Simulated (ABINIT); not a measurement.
# Band structure of TlBr

TlBr in the cubic space group Fm3̄m, with a = 6.684 Å. The plot shows bands taken from an LDA calculation by ABINIT (a plane-wave cutoff of 735 eV). Dots are the computed points. Zero is the top of the valence band.

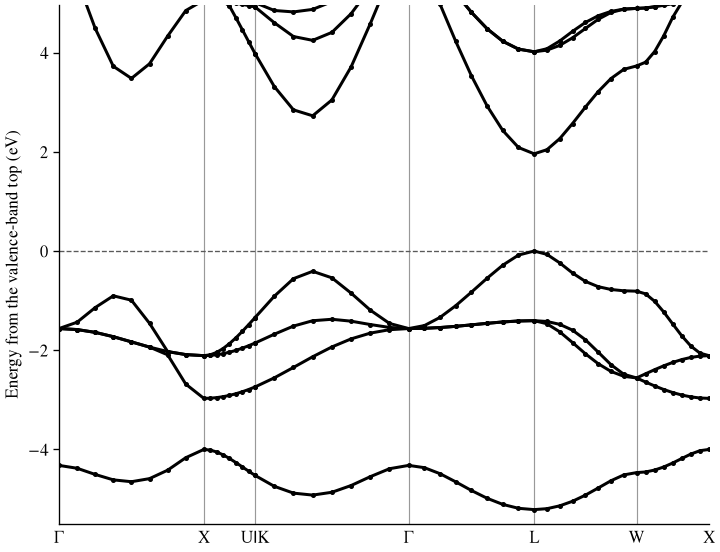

**Where on the path is the highest filled state?** At L.

**Where is the bottom of the conduction band?** At L.

**Is the gap on this path direct, and how large is it?** Direct, 1.96 eV.

LDA as a rule gives too small a gap, so the measured one is probably larger. Spin–orbit coupling is left out; with Tl in the crystal it would split and shift some of these bands, gaps included. TlBr normally takes another structure (Pm3̄m).

Measured cost of this study's runs, whether or not they are used above (ABINIT, LDA, TlBr, 2 atoms, cutoff 27 Ha), all on 4 MPI ranks of Arm Neoverse N1, shared host:

| run | k-mesh | wall time |
| --- | --- | --- |
| SCF | 6×6×6 | 18 s |
| bands | – | 28 s |

Each time is that of one step. Some steps read the files of earlier runs, which need not all be listed here.
